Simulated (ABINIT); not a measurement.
# Electron bands of KBr

KBr in the cubic space group Pm3̄m, with a = 4.043 Å. The bands below were taken from an LDA calculation by ABINIT (a plane-wave cutoff of 871 eV). Dots are the computed points. Zero is the top of the valence band.

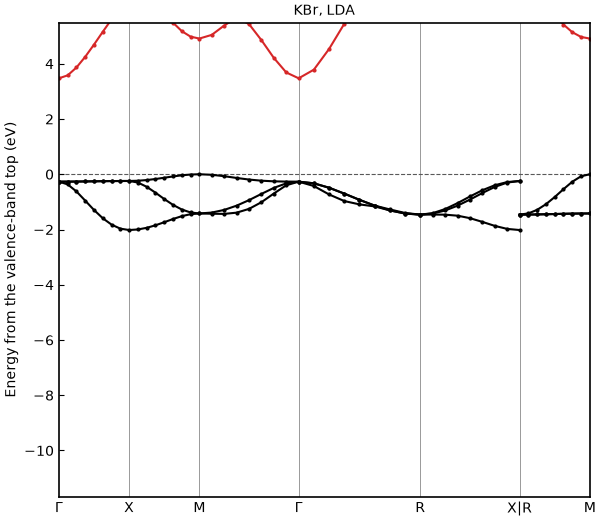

On the lines shown, the highest filled state is at M, the lowest empty one at Γ. The gap between them is 3.47 eV and indirect; the smallest vertical gap is 3.74 eV, at Γ. The uppermost set of filled bands, three in number, spans 2.0 eV on these lines. Gaps from LDA tend to fall short of measured ones, often by a third or more. Spin–orbit coupling isn't included. KBr normally takes another structure (Fm3̄m).

| point | highest filled (eV) | lowest empty (eV) | difference (eV) |
| --- | --- | --- | --- |
| Γ | −0.27 | 3.47 | 3.74 |
| X | −0.24 | 6.14 | 6.39 |
| M | 0.00 | 4.91 | 4.91 |
| R | −1.46 | 7.11 | 8.57 |

Some of these levels lie outside the frame of the plot.

Measured cost of this study's runs, whether or not they are used above (ABINIT, LDA, KBr, 2 atoms, cutoff 32 Ha), all on 4 MPI ranks of Arm Neoverse V1, shared host:

| run | k-mesh | wall time |
| --- | --- | --- |
| SCF | 6×6×6 | 9.2 s |
| bands | – | 17 s |

Each time is that of one step. Some steps read the files of earlier runs, which need not all be listed here.
